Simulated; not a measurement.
# Electron bands of AgBr

AgBr, cubic, space group F4̄3m (No. 216); a = 6.240 Å. These bands were calculated with the LDA functional (a plane-wave cutoff of 1170 eV and 6 × 6 × 6 k-points). Dots are the computed points. Zero is the top of the valence band.

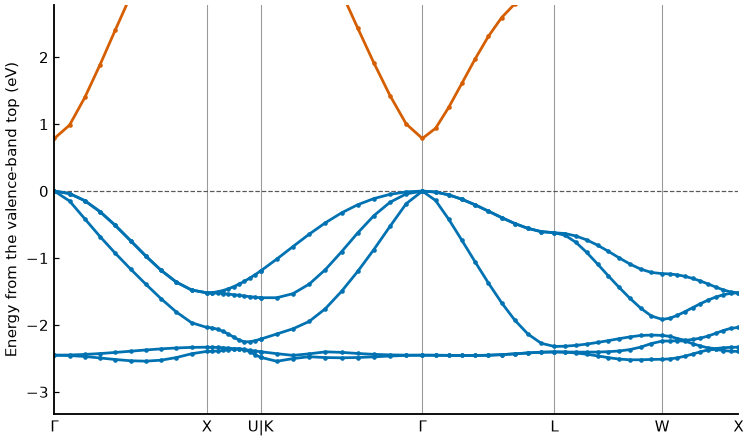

Both band edges lie at Γ on this path. The gap is 0.79 eV and direct on this path, to within 0.01 eV. The uppermost set of filled bands, five in number, spans 2.5 eV on these lines. LDA as a rule gives too small a gap, so the measured one is probably larger. Spin–orbit coupling isn't included. AgBr normally takes another structure (Fm3̄m).

| point | highest filled (eV) | lowest empty (eV) | difference (eV) |
| --- | --- | --- | --- |
| Γ | 0.00 | 0.79 | 0.79 |
| X | −1.52 | 4.08 | 5.60 |
| U | −1.19 | 4.55 | 5.74 |
| K | −1.19 | 4.55 | 5.74 |
| L | −0.62 | 3.02 | 3.64 |
| W | −1.23 | 5.06 | 6.30 |

Some of these levels lie outside the frame of the plot.

Run time: 15 s on 4 threads of Arm Neoverse V1, shared host (SCF and bands, LDA, AgBr, 2 atoms, k-mesh 6×6×6, cutoff 1170.1 eV).
